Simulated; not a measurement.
**Single-point calculation of CsSrF3**

CsSrF3 (Amm2, 5 atoms in the cell), computed with DFT PBE, scalar-relativistic, plane waves, PAW, no spin polarisation.

The structure derives from a Materials Project entry. It belongs to a series of runs on one base structure; here: atom 1 (Cs) moved by (-0.600, -0.600) A along x and z. Figures and captions count atoms from 1; the log counts them from 0 in places.

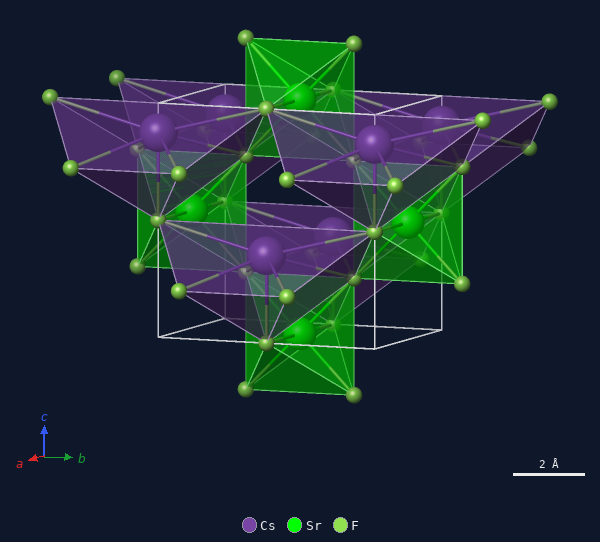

*The structure (polyhedral view of the cell 2 times as large as that of the calculation, set on its symmetry axes, seen slightly off an axis; polyhedra are completed across the faces of the cell).*

## Input file
```yaml
crystal:
  lattice:
    - [4.76324701, 0.0, 0.0]
    - [0.0, 4.76324701, 0.0]
    - [0.0, 0.0, 4.76324701]
  atoms:
    - { symbol: Cs, position: [-0.1259644941, 0.0, -0.1259644941] }
    - { symbol: Sr, position: [0.5, 0.5, 0.5] }
    - { symbol: F, position: [0.0, 0.5, 0.5] }
    - { symbol: F, position: [0.5, 0.0, 0.5] }
    - { symbol: F, position: [0.5, 0.5, 0.0] }
basis:
  ecutwfc: 420
kpoints:
  mp_grid: { grid: [6, 6, 6] }
hamiltonian:
  xc: pbe
scf:
  occupations: { method: gaussian, width: 0.05 }
output:
  forces: true
  stress: true
  eigenvalues: true
```

Run on 1 thread of an Arm (aarch64) CPU, shared host.

## What the program printed
```
Engine: dft, aarch64-unknown-linux-gnu
Pseudopotentials: kind: paw
Pseudopotential: Cs, paw, valence charge 9, recommended cutoff 420 eV (normal), Cs.paw
Pseudopotential: Sr, paw, valence charge 10, recommended cutoff 420 eV (normal), Sr.paw
Pseudopotential: F, paw, valence charge 7, recommended cutoff 420 eV (normal), F.paw
Functional definition: PBE
  parameter kappa = 0.804
  parameter beta = 0.06672455060314922
  exchange = pbe_x(kappa = kappa, mu = beta*pi^2/3)
  correlation = pbe_c(beta = beta)
Crystal: 5 atoms, lattice volume = 108.071 Å³
Basis set: ecut = 420 eV, 2103 PW (Γ), exchange–correlation on 64×64×64 points (8 copies of the dense FFT grid, shifted against one another)
Bands: 25, of which v1, the nominal top of the filled ones, is band 20 counted from 1 (19 counted from 0)
Symmetry: 4 space group operations
Space group: Amm2 (ITA 38), of the structure as read, at distance tolerance 4.8e-5 Å
k-points: 52 of 216 (time reversal used)
Non-local potential: Cs, projectors of the file, l = 0: 3, l = 1: 2, l = 2: 2, l = 3: 2
Non-local potential: Sr, projectors of the file, l = 0: 3, l = 1: 2, l = 2: 2
Non-local potential: F, projectors of the file, l = 0: 2, l = 1: 2, l = 2: 1
PAW form: soft (Blöchl's): semilocal exchange-correlation on the pseudo side does not see the compensation charge
PAW one-centre angular grid: Cs, 194 points (default); XC on 64 Gauss nodes
PAW one-centre angular grid: Sr, 110 points (default); XC on 64 Gauss nodes
PAW one-centre angular grid: F, 110 points (default); XC on 64 Gauss nodes
Initial density: superposition of atomic densities (neutral atoms: chi_scale 0, normalization atom), corrected by the library's trained network
Initial wavefunctions: pseudopotential atomic-orbital guess
Functional: x = pbe(κ = 0.804, μ = 0.2195149727645171), c = pbe(β = 0.06672455060314922)
SCF iter   1: F=—  HF=-11648.255931 eV  |F-HF|=—  |Δ(HF+E_count)|=         —  Δρ=1.04e-3  dr2=1.64e-3  ethr=1.77e-3  ⟨swp⟩=8.4  Hψ=8194  notcnv=0
preconditioner: auto → Resta (q_TF=auto, 2.312 Å⁻¹)  ε∞=2.9  [insulator: Δε(μ)=6.473 eV  Ē_g=15.819 eV  σ=0.050 eV  W_gap=1.00  n_scr=26 (ndim 8)  ℏωp=22.0 eV  f_vac=0.133  D(μ)=0.00/eV (n_scr^D=0)  ε∞_Penn≈2.9]
SCF iter   2: F=—  HF=-11648.256874 eV  |F-HF|=—  |Δ(HF+E_count)|=   9.43e-4  Δρ=7.34e-4  dr2=5.49e-4  ethr=4.11e-6  ⟨swp⟩=2.5  Hψ=2908  notcnv=0  defer=5
SCF iter   3: F=—  HF=-11648.256916 eV  |F-HF|=—  |Δ(HF+E_count)|=   4.23e-5  Δρ=2.70e-4  dr2=1.70e-4  ethr=1.37e-6  ⟨swp⟩=2.1  Hψ=1842  notcnv=0
automatic band count: iteration 3 solves 24 bands in place of 25: the levels show a gap, and the empty bands left out lie too high to hold charge; the band table lists the bands solved (type scf.n_extra_bands for more)
SCF iter   4: F=—  HF=-11648.256936 eV  |F-HF|=—  |Δ(HF+E_count)|=   1.96e-5  Δρ=8.65e-5  dr2=9.68e-6  ethr=4.24e-7  ⟨swp⟩=2.0  Hψ=1843  notcnv=0
SCF iter   5: F=—  HF=-11648.258802 eV  |F-HF|=—  |Δ(HF+E_count)|=   1.87e-3  Δρ=6.21e-5  dr2=2.85e-6  ethr=2.42e-8  ⟨swp⟩=2.0  Hψ=2288  notcnv=0
SCF iter   6: F=—  HF=-11648.258803 eV  |F-HF|=—  |Δ(HF+E_count)|=   2.86e-7  Δρ=2.57e-5  dr2=4.10e-7  ethr=7.12e-9  ⟨swp⟩=2.0  Hψ=2195  notcnv=0
SCF iter   7: F=-11648.258803 eV  HF=-11648.258803 eV  |F-HF|=3.45e-8  |Δ(HF+E_count)|=   8.22e-8  Δρ=4.90e-6  dr2=2.03e-8  ethr=2.50e-10  ⟨swp⟩=7.0  Hψ=6380  notcnv=0
SCF 1 converged in 7 iterations: F = -11648.258803 eV  dr2 = 2.03e-8
  greatest PAW one-centre occupation: 0.987 electrons in one spin orbital (limit 2), on the Sr atom at site 1 (counted from 0), in its partial waves of l = 0
```

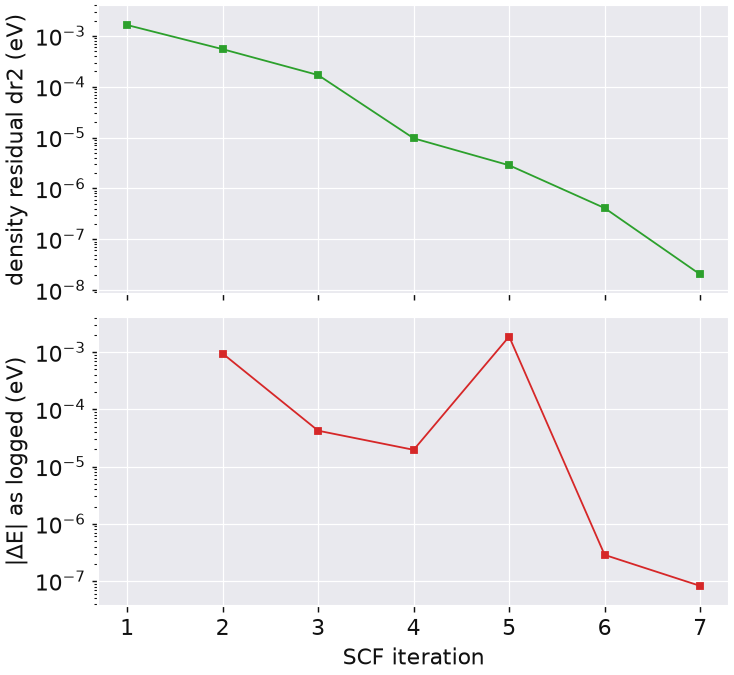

*Convergence of the self-consistent field: density residual dr2 and size of the energy change against the SCF iteration.*

The residual falls at every step.

```
SCF converged after 7 iterations
Free energy (F): -11648.258803 eV
Harris-Foulkes:  -11648.258803 eV  (|F-HF|=3.45e-8)
Internal energy: -11648.258803 eV  (E = F + TS)
E sigma→0 (E₀):  -11648.258803 eV
Fermi energy:    5.365410 eV
--- Per-component energies (eV) ---
  E_band       = -235.786486
  E_kinetic    = 1014.772007
  E_local      = -3039.516335  (includes V_loc(G=0)·N_el)
  E_nonlocal   = 453.071449
  E_hartree    = 1098.506542
  E_xc         = -591.871901
  E_vxc        = -601.552909  (∫ρ·V_xc dr)
  E_paw        = -8362.955034  (= ΣΔE_a)
  E_vpaw       = -259.581751  (= ΣTr[D̂ρ^β])
  E_aug_tail   = 0.006193  (compensation charges beyond the density's cutoff)
  E_ewald      = -2220.271725
  E_smearing   = -0.000000  (= −TS)
  E_closure    = 0.000000  (closes the sum)
  Σ components = -11648.258803   (vs F -11648.258803, Δ=0.00e0)
--- Forces (eV/Å), atoms counted from 1 ---
  atom   1  Cs     1.40099161     0.00000000     1.40099161
  atom   2  Sr    -0.66095342     0.00000000    -0.66095342
  atom   3  F     -0.10402964     0.00000000     0.02831058
  atom   4  F     -0.66436407     0.00000000    -0.66436407
  atom   5  F      0.02831058     0.00000000    -0.10402964
  max |Σ_I F_I| component: 4.49e-5 eV/Å
--- Stress (GPa, compression-positive) ---
        4.848293       0.000000       3.095563
        0.000000       4.820855       0.000000
        3.095563       0.000000       4.848293
  P = ⅓ Tr σ = 4.8391 GPa (48.391 kbar)
--- Band table (eV; the first three rows and the last of 52) ---
  k-point 0: bands = ["-27.8961", "-17.3667", "-16.8779", "-16.8453", "-15.3543", "-10.2232", "-10.1701", "-10.1220", "-2.5979", "-2.4698", "-2.2787", "1.3040", "1.6065", "1.6788", "1.6910", "1.8329", "1.9356", "1.9724", "2.0501", "2.0598", "8.5844", "10.2643", "10.3989", "10.4940"]
  k-point 1: bands = ["-27.8936", "-17.3617", "-16.9165", "-16.8547", "-15.3611", "-10.2203", "-10.1484", "-10.0000", "-2.6073", "-2.4647", "-2.3025", "1.3027", "1.5543", "1.6298", "1.6988", "1.7421", "1.8222", "1.9175", "1.9595", "2.0510", "8.9409", "10.3149", "10.5692", "10.6528"]
  k-point 2: bands = ["-27.8886", "-17.3521", "-17.0086", "-16.8540", "-15.3751", "-10.2143", "-10.1424", "-9.7114", "-2.6258", "-2.4546", "-2.3508", "1.1198", "1.3068", "1.5369", "1.5494", "1.7056", "1.7174", "1.9077", "1.9268", "2.0421", "9.7419", "10.5500", "10.7115", "11.1477"]
  k-point 51: bands = ["-27.8649", "-17.5057", "-17.0344", "-17.0261", "-15.4360", "-9.6107", "-9.5759", "-9.5258", "-2.8676", "-2.7457", "-2.6730", "0.4942", "0.8505", "0.8777", "1.4035", "1.5807", "1.6651", "1.8557", "1.9570", "2.0861", "10.8316", "10.8989", "11.1345", "12.3869"]
```

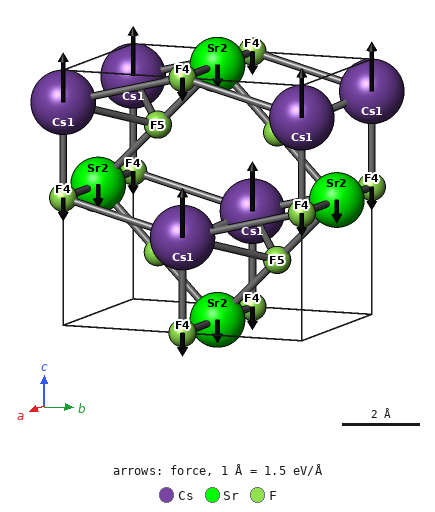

*Forces on the atoms as black arrows (ball-and-stick view of the cell 2 times as large as that of the calculation, set on its symmetry axes, seen slightly off an axis; atoms are numbered from 1 in the order of the input); the smallest are left out.*

The largest act on Cs1 (1.98 eV/Å); F4 (0.94 eV/Å); Sr2 (0.93 eV/Å). The geometry is not a stationary point of this energy.

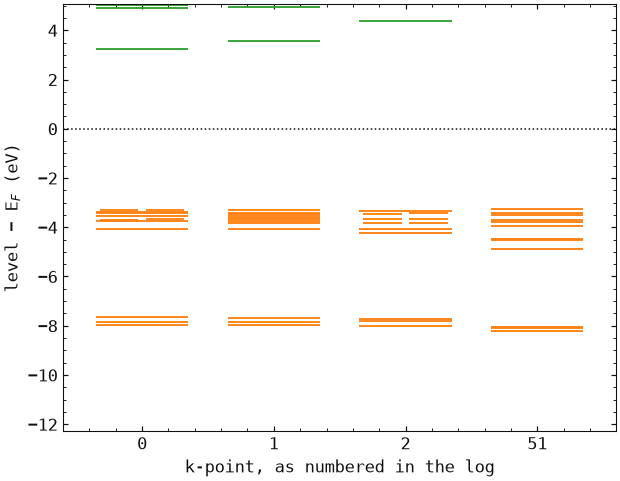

*Kohn–Sham levels near the Fermi level (dotted) at the few k-points that the log prints; levels within 0.02 eV of each other stand side by side.*

Among these points the highest filled and lowest empty levels are 6.50 eV apart; the gap on the full mesh, 6.44 eV, has an edge at a point that isn't printed.

## Results in brief

```tsv
quantity	value
outcome	converged
space group (tolerance 0.01 Å)	Amm2 (38)
electrons treated	40
free energy	−11648.2588 eV
Fermi energy	5.365 eV
gap on the k-point mesh	6.44 eV
pressure	4.84 GPa
largest force (length of the vector)	1.981 eV/Å
wall time	13 s
peak memory	0.38 GiB
```
